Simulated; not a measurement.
# BSiGeH (triplet): relaxing a cheap start

Where does this start of BSiGeH (triplet) end when it is relaxed?

Computed with an electronic-structure code, Gaussian basis. Level: UKS PBE0/def2-TZVP.

## Step 1: Starting geometry

4 atoms, charge 0, spin multiplicity 3.

Atoms are counted from 1 here; the program's logs count them from 0.

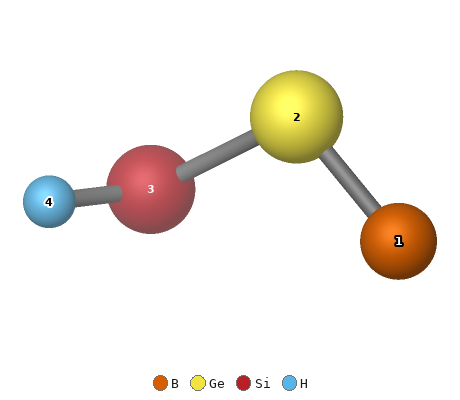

As it starts; boron orange, germanium yellow, silicon red, hydrogen blue; atoms are numbered from 1 in the order of the file.

The start was built by rule and, where that kept it together, relaxed with GFN2-xTB. Sticks and bond lists go by distance. No spin-orbit coupling is included. 

## Step 2: Relaxation

in.yaml

```yaml
crystal:
  periodic: [false, false, false]
  atoms:
    - {symbol: B, position_ang: [-1.709566, -0.748171, -0.451155]}
    - {symbol: Ge, position_ang: [-0.393828, 0.348522, 0.248947]}
    - {symbol: Si, position_ang: [1.602250, -0.625115, -0.417037]}
    - {symbol: H, position_ang: [2.073344, 0.325879, -1.481626]}
basis:
  gaussian: {orbitals: def2-TZVP}
magnetization: {spin_polarized: true, initial_magnetization: 2}
hamiltonian: {xc: pbe0}
relax: {f_tol: 0.004, max_steps: 80}
```

Command:

```
$ dft run in.yaml --threads 1 --pin off --events-out ev --progress --plain --max-ram 2176MiB
```

What it wrote:

```text
Functional definition: PBE0
  name "PBE0"
  cite "Adamo & Barone, J. Chem. Phys. 110, 6158 (1999) doi:10.1063/1.478522"
  cite "Perdew, Burke & Ernzerhof, Phys. Rev. Lett. 77, 3865 (1996) doi:10.1103/PhysRevLett.77.3865"
  parent pbe
  parameter a = 0.25
  parameter kappa = 0.804
  parameter beta = 0.06672455060314922
  exchange = (1 - a)*pbe_x(kappa = kappa, mu = beta*pi^2/3) + a*exact_x
  correlation = pbe_c(beta = beta)
882 factors; their error is unknown
mean field evaluation 1: about -65069.5772 eV, gradient 1.5e1 eV
mean field evaluation 2: about -65065.7188 eV, gradient 2.4e1 eV
mean field evaluation 4: about -65071.0539 eV, gradient 1.3e0 eV
mean field evaluation 8: about -65071.1203 eV, gradient 1.6e-1 eV
mean field evaluation 16: about -65071.4287 eV, gradient 1.4e-2 eV
mean field evaluation 32: about -65071.4287 eV, gradient 2.7e-5 eV
mean field -65071.42871101 eV, -2391.3308981312 hartree, gradient 2.7e-5 eV, S^2 2.053800; 4 other end points of the search recorded, 0 dependent functions left out
the calculation of the forces begins
reference -65071.42873734 eV, -2391.3308990987 hartree; 27, 25 occupied and 95, 97 virtual orbitals, 882 factors
relax step   1: F+E_penalty+E_count = -65071.42871101 eV  Δ(F+E_penalty+E_count) = +0.000e0 eV  max|allowed force component| = 1.110e0 eV/Å  Δτ_max = 0.0000 Å  (86 SCF iters, accepted)
these checks for a lower state are left out or cut short: starts, cluster_reference, orbital_swaps, neighbouring_geometries, increment
882 factors; their error is unknown
mean field -65071.54916165 eV, -2391.3353246106 hartree, gradient 1.6e-5 eV, S^2 2.035071; 0 other end points of the search recorded, 0 dependent functions left out
the calculation of the forces begins
reference -65071.54918780 eV, -2391.3353255714 hartree; 27, 25 occupied and 95, 97 virtual orbitals, 882 factors
relax step   2: F+E_penalty+E_count = -65071.54916165 eV  Δ(F+E_penalty+E_count) = -1.205e-1 eV  max|allowed force component| = 5.921e-1 eV/Å  Δτ_max = 0.1590 Å  (76 SCF iters, accepted)
these checks for a lower state are left out or cut short: starts, cluster_reference, orbital_swaps, neighbouring_geometries, increment
882 factors; their error is unknown
mean field evaluation 64: about -65071.6233 eV, gradient 1.7e-5 eV
mean field -65071.62333588 eV, -2391.3380504632 hartree, gradient 1.7e-5 eV, S^2 2.031795; 0 other end points of the search recorded, 0 dependent functions left out
the calculation of the forces begins
reference -65071.62336167 eV, -2391.3380514108 hartree; 27, 25 occupied and 95, 97 virtual orbitals, 882 factors
relax step   3: F+E_penalty+E_count = -65071.62333588 eV  Δ(F+E_penalty+E_count) = -7.417e-2 eV  max|allowed force component| = 3.927e-1 eV/Å  Δτ_max = 0.1952 Å  (66 SCF iters, accepted)
these checks for a lower state are left out or cut short: starts, cluster_reference, orbital_swaps, neighbouring_geometries, increment
882 factors; their error is unknown
mean field -65071.73996834 eV, -2391.3423366269 hartree, gradient 1.5e-5 eV, S^2 2.107619; 0 other end points of the search recorded, 0 dependent functions left out
the calculation of the forces begins
reference -65071.73999366 eV, -2391.3423375575 hartree; 27, 25 occupied and 95, 97 virtual orbitals, 882 factors
relax step   4: F+E_penalty+E_count = -65071.73996834 eV  Δ(F+E_penalty+E_count) = -1.166e-1 eV  max|allowed force component| = 6.350e-1 eV/Å  Δτ_max = 0.1951 Å  (84 SCF iters, accepted)
these checks for a lower state are left out or cut short: starts, cluster_reference, orbital_swaps, neighbouring_geometries, increment
882 factors; their error is unknown
mean field -65072.06526316 eV, -2391.3542909910 hartree, gradient 2.4e-5 eV, S^2 2.059828; 0 other end points of the search recorded, 0 dependent functions left out
the calculation of the forces begins
reference -65072.06528773 eV, -2391.3542918941 hartree; 27, 25 occupied and 95, 97 virtual orbitals, 882 factors
relax step   5: F+E_penalty+E_count = -65072.06526316 eV  Δ(F+E_penalty+E_count) = -3.253e-1 eV  max|allowed force component| = 9.897e-1 eV/Å  Δτ_max = 0.1991 Å  (61 SCF iters, accepted)
these checks for a lower state are left out or cut short: starts, cluster_reference, orbital_swaps, neighbouring_geometries, increment
882 factors; their error is unknown
mean field -65072.26464550 eV, -2391.3616181568 hartree, gradient 9.5e-6 eV, S^2 2.031445; 0 other end points of the search recorded, 0 dependent functions left out
the calculation of the forces begins
reference -65072.26466973 eV, -2391.3616190474 hartree; 27, 25 occupied and 95, 97 virtual orbitals, 882 factors
relax step   6: F+E_penalty+E_count = -65072.26464550 eV  Δ(F+E_penalty+E_count) = -1.994e-1 eV  max|allowed force component| = 6.624e-1 eV/Å  Δτ_max = 0.1936 Å  (71 SCF iters, accepted)
these checks for a lower state are left out or cut short: starts, cluster_reference, orbital_swaps, neighbouring_geometries, increment
882 factors; their error is unknown
mean field evaluation 96: about -65071.9833 eV, gradient 2.8e-1 eV
mean field -65072.31009804 eV, -2391.3632885069 hartree, gradient 8.5e-6 eV, S^2 2.068115; 0 other end points of the search recorded, 0 dependent functions left out
the calculation of the forces begins
reference -65072.31012184 eV, -2391.3632893817 hartree; 27, 25 occupied and 95, 97 virtual orbitals, 882 factors
relax step   7: F+E_penalty+E_count = -65072.31009804 eV  Δ(F+E_penalty+E_count) = -4.545e-2 eV  max|allowed force component| = 6.648e-1 eV/Å  Δτ_max = 0.1133 Å  (83 SCF iters, accepted)
these checks for a lower state are left out or cut short: starts, cluster_reference, orbital_swaps, neighbouring_geometries, increment
882 factors; their error is unknown
mean field -65072.26898622 eV, -2391.3617776755 hartree, gradient 1.7e-5 eV, S^2 2.032119; 0 other end points of the search recorded, 0 dependent functions left out
the calculation of the forces begins
reference -65072.26901057 eV, -2391.3617785702 hartree; 27, 25 occupied and 95, 97 virtual orbitals, 882 factors
relax step   8: F+E_penalty+E_count = -65072.26898622 eV  Δ(F+E_penalty+E_count) = +4.111e-2 eV  max|allowed force component| = 2.744e0 eV/Å  Δτ_max = 0.1951 Å  (63 SCF iters, rejected (line search))
these checks for a lower state are left out or cut short: starts, cluster_reference, orbital_swaps, neighbouring_geometries, increment
882 factors; their error is unknown
mean field -65072.45222147 eV, -2391.3685114468 hartree, gradient 1.9e-5 eV, S^2 2.057925; 0 other end points of the search recorded, 0 dependent functions left out
the calculation of the forces begins
reference -65072.45224570 eV, -2391.3685123371 hartree; 27, 25 occupied and 95, 97 virtual orbitals, 882 factors
relax step   9: F+E_penalty+E_count = -65072.45222147 eV  Δ(F+E_penalty+E_count) = -1.421e-1 eV  max|allowed force component| = 5.535e-1 eV/Å  Δτ_max = 0.0936 Å  (68 SCF iters, accepted)
these checks for a lower state are left out or cut short: starts, cluster_reference, orbital_swaps, neighbouring_geometries, increment
882 factors; their error is unknown
mean field evaluation 128: about -65072.1952 eV, gradient 1.6e-1 eV
mean field -65072.50718291 eV, -2391.3705312426 hartree, gradient 2.5e-5 eV, S^2 2.037270; 0 other end points of the search recorded, 0 dependent functions left out
the calculation of the forces begins
reference -65072.50720705 eV, -2391.3705321294 hartree; 27, 25 occupied and 95, 97 virtual orbitals, 882 factors
relax step  10: F+E_penalty+E_count = -65072.50718291 eV  Δ(F+E_penalty+E_count) = -5.496e-2 eV  max|allowed force component| = 4.998e-1 eV/Å  Δτ_max = 0.0976 Å  (60 SCF iters, accepted)
these checks for a lower state are left out or cut short: starts, cluster_reference, orbital_swaps, neighbouring_geometries, increment
882 factors; their error is unknown
mean field -65072.63148707 eV, -2391.3750993358 hartree, gradient 1.5e-5 eV, S^2 2.027761; 0 other end points of the search recorded, 0 dependent functions left out
the calculation of the forces begins
reference -65072.63151112 eV, -2391.3751002197 hartree; 27, 25 occupied and 95, 97 virtual orbitals, 882 factors
relax step  11: F+E_penalty+E_count = -65072.63148707 eV  Δ(F+E_penalty+E_count) = -1.243e-1 eV  max|allowed force component| = 7.311e-1 eV/Å  Δτ_max = 0.1462 Å  (53 SCF iters, accepted)
these checks for a lower state are left out or cut short: starts, cluster_reference, orbital_swaps, neighbouring_geometries, increment
882 factors; their error is unknown
mean field -65072.88700913 eV, -2391.3844895987 hartree, gradient 1.7e-5 eV, S^2 2.022032; 0 other end points of the search recorded, 0 dependent functions left out
the calculation of the forces begins
reference -65072.88703280 eV, -2391.3844904683 hartree; 27, 25 occupied and 95, 97 virtual orbitals, 882 factors
relax step  12: F+E_penalty+E_count = -65072.88700913 eV  Δ(F+E_penalty+E_count) = -2.555e-1 eV  max|allowed force component| = 6.602e-1 eV/Å  Δτ_max = 0.1927 Å  (53 SCF iters, accepted)
these checks for a lower state are left out or cut short: starts, cluster_reference, orbital_swaps, neighbouring_geometries, increment
882 factors; their error is unknown
mean field evaluation 160: about -65072.9815 eV, gradient 1.2e-4 eV
mean field -65072.98153611 eV, -2391.3879634010 hartree, gradient 1.5e-5 eV, S^2 2.023380; 0 other end points of the search recorded, 0 dependent functions left out
the calculation of the forces begins
reference -65072.98155957 eV, -2391.3879642632 hartree; 27, 25 occupied and 95, 97 virtual orbitals, 882 factors
relax step  13: F+E_penalty+E_count = -65072.98153611 eV  Δ(F+E_penalty+E_count) = -9.453e-2 eV  max|allowed force component| = 6.082e-1 eV/Å  Δτ_max = 0.1682 Å  (47 SCF iters, accepted)
these checks for a lower state are left out or cut short: starts, cluster_reference, orbital_swaps, neighbouring_geometries, increment
882 factors; their error is unknown
mean field -65073.02207245 eV, -2391.3894530841 hartree, gradient 2.5e-5 eV, S^2 2.022069; 0 other end points of the search recorded, 0 dependent functions left out
the calculation of the forces begins
reference -65073.02209603 eV, -2391.3894539505 hartree; 27, 25 occupied and 95, 97 virtual orbitals, 882 factors
relax step  14: F+E_penalty+E_count = -65073.02207245 eV  Δ(F+E_penalty+E_count) = -4.054e-2 eV  max|allowed force component| = 2.661e-1 eV/Å  Δτ_max = 0.0640 Å  (45 SCF iters, accepted)
these checks for a lower state are left out or cut short: starts, cluster_reference, orbital_swaps, neighbouring_geometries, increment
882 factors; their error is unknown
mean field -65073.04136056 eV, -2391.3901619091 hartree, gradient 2.3e-5 eV, S^2 2.022242; 0 other end points of the search recorded, 0 dependent functions left out
the calculation of the forces begins
reference -65073.04138402 eV, -2391.3901627711 hartree; 27, 25 occupied and 95, 97 virtual orbitals, 882 factors
relax step  15: F+E_penalty+E_count = -65073.04136056 eV  Δ(F+E_penalty+E_count) = -1.929e-2 eV  max|allowed force component| = 5.482e-2 eV/Å  Δτ_max = 0.0879 Å  (45 SCF iters, accepted)
these checks for a lower state are left out or cut short: starts, cluster_reference, orbital_swaps, neighbouring_geometries, increment
882 factors; their error is unknown
mean field -65073.04278749 eV, -2391.3902143478 hartree, gradient 2.1e-5 eV, S^2 2.022270; 0 other end points of the search recorded, 0 dependent functions left out
the calculation of the forces begins
reference -65073.04281096 eV, -2391.3902152102 hartree; 27, 25 occupied and 95, 97 virtual orbitals, 882 factors
relax step  16: F+E_penalty+E_count = -65073.04278749 eV  Δ(F+E_penalty+E_count) = -1.427e-3 eV  max|allowed force component| = 2.200e-2 eV/Å  Δτ_max = 0.0289 Å  (44 SCF iters, accepted)
these checks for a lower state are left out or cut short: starts, cluster_reference, orbital_swaps, neighbouring_geometries, increment
882 factors; their error is unknown
mean field -65073.04284497 eV, -2391.3902164601 hartree, gradient 2.4e-5 eV, S^2 2.022281; 0 other end points of the search recorded, 0 dependent functions left out
the calculation of the forces begins
reference -65073.04286844 eV, -2391.3902173225 hartree; 27, 25 occupied and 95, 97 virtual orbitals, 882 factors
relax step  17: F+E_penalty+E_count = -65073.04284497 eV  Δ(F+E_penalty+E_count) = -5.748e-5 eV  max|allowed force component| = 1.126e-3 eV/Å  Δτ_max = 0.0034 Å  (44 SCF iters, accepted)
882 factors; their error is unknown
mean field evaluation 192: about -65072.7368 eV, gradient 9.2e-2 eV
mean field evaluation 224: about -65071.9613 eV, gradient 3.9e0 eV
mean field -65073.04284497 eV, -2391.3902164601 hartree, gradient 2.4e-5 eV, S^2 2.022281; 5 other end points of the search recorded, 0 dependent functions left out
the calculation of the forces begins
reference -65073.04286844 eV, -2391.3902173225 hartree; 27, 25 occupied and 95, 97 virtual orbitals, 882 factors
Total energy: -65073.04286844 eV, -2391.3902173225 hartree
Atom 0 at    -0.755636    -0.975303    -0.343489 Å, force     0.000677    -0.000106    -0.000103 eV/Å
Atom 1 at    -0.143779     0.918866    -0.044877 Å, force    -0.000069     0.000449    -0.000028 eV/Å
Atom 2 at     1.042033    -1.101450    -0.998941 Å, force    -0.000619    -0.001126    -0.000286 eV/Å
Atom 3 at     1.429581     0.459002    -0.713564 Å, force     0.000011     0.000784     0.000417 eV/Å
Dipole moment:     0.129095     0.184090     0.004994 e Å
```

Run time: 93 s. Hardware: 1 thread of Intel Xeon 6975P-C, shared host; peak memory 0.46 GiB.

The steps of the relaxation: (the energy doesn't fall at every step)

| step | energy from step 1 (eV) | largest force component (eV/Å) |
| --- | --- | --- |
| 1 | 0.0000 | 1.1095 |
| 2 | -0.1205 | 0.5921 |
| 3 | -0.1946 | 0.3927 |
| 4 | -0.3113 | 0.6350 |
| 5 | -0.6366 | 0.9897 |
| 6 | -0.8359 | 0.6624 |
| 7 | -0.8814 | 0.6648 |
| 8 | -0.8403 | 2.7444 |
| 9 | -1.0235 | 0.5535 |
| 10 | -1.0785 | 0.4998 |
| 11 | -1.2028 | 0.7311 |
| 12 | -1.4583 | 0.6602 |
| 13 | -1.5528 | 0.6082 |
| 14 | -1.5934 | 0.2661 |
| 15 | -1.6127 | 0.0548 |
| 16 | -1.6141 | 0.0220 |
| 17 | -1.6141 | 0.0011 |

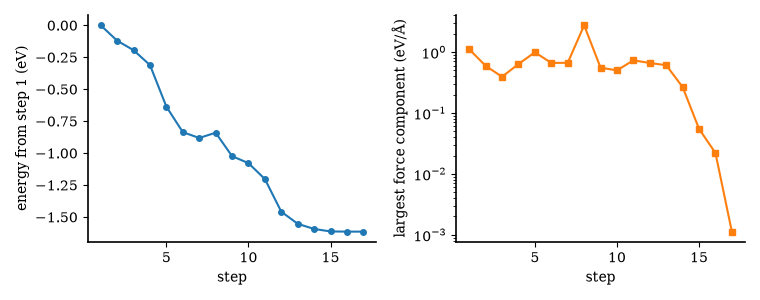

Energy and largest force along the relaxation.

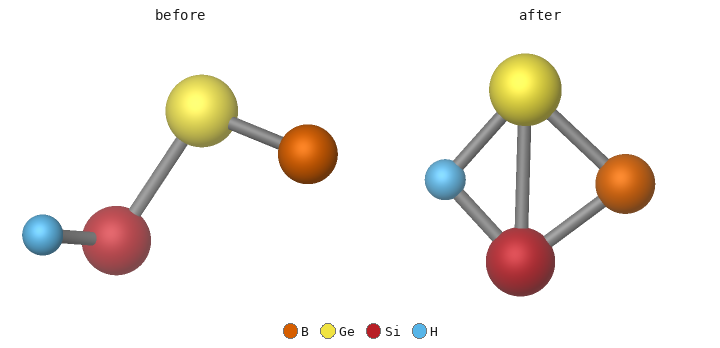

Before and after, at one scale.

Close pairs (by a distance rule), those that changed most:

| bond | before (Å) | after (Å) | change (Å) |
| --- | --- | --- | --- |
| B1–Si3 | 3.314 | 1.918 | -1.397 |
| Ge2–H4 | 3.014 | 1.770 | -1.243 |
| Ge2–Si3 | 2.319 | 2.529 | +0.211 |
| B1–Ge2 | 1.850 | 2.013 | +0.162 |
| Si3–H4 | 1.503 | 1.633 | +0.130 |

Mulliken charges at the end point, from the report:

| atom | value (e) |
| --- | --- |
| B1 | -0.08 |
| Ge2 | 0.07 |
| Si3 | -0.06 |
| H4 | 0.07 |

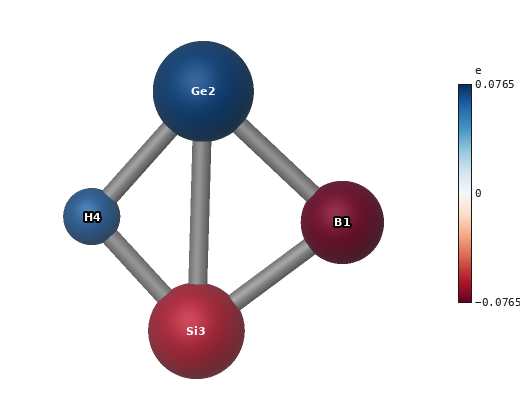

Mulliken charges at the end point, from the report, as colours on the atoms.

At the end: Bond lengths: B1–Ge2 2.013 Å, B1–Si3 1.918 Å, Ge2–Si3 2.529 Å, Ge2–H4 1.770 Å, Si3–H4 1.633 Å. Angles: Ge2–B1–Si3 80.1°, B1–Ge2–Si3 48.3°, B1–Ge2–H4 88.3°, Si3–Ge2–H4 40.0°, B1–Si3–Ge2 51.6°, B1–Si3–H4 95.7°, Ge2–Si3–H4 44.1°, Ge2–H4–Si3 95.9°.

## Step 3: Summary of results

```
                  quantity           value
                     steps              17
             energy gained        1.614 eV
shift from the start (rms)         0.911 Å
              total energy  -65073.0429 eV
             dipole moment          1.08 D
                      ⟨S²⟩           2.022
```

In words: By distance, B1–Si3, Ge2–H4 formed. B1–Si3 went from 3.314 to 1.918 Å. No vibrations were run, so this is a stationary point, not a proven minimum, and this spin need not be the ground state's.
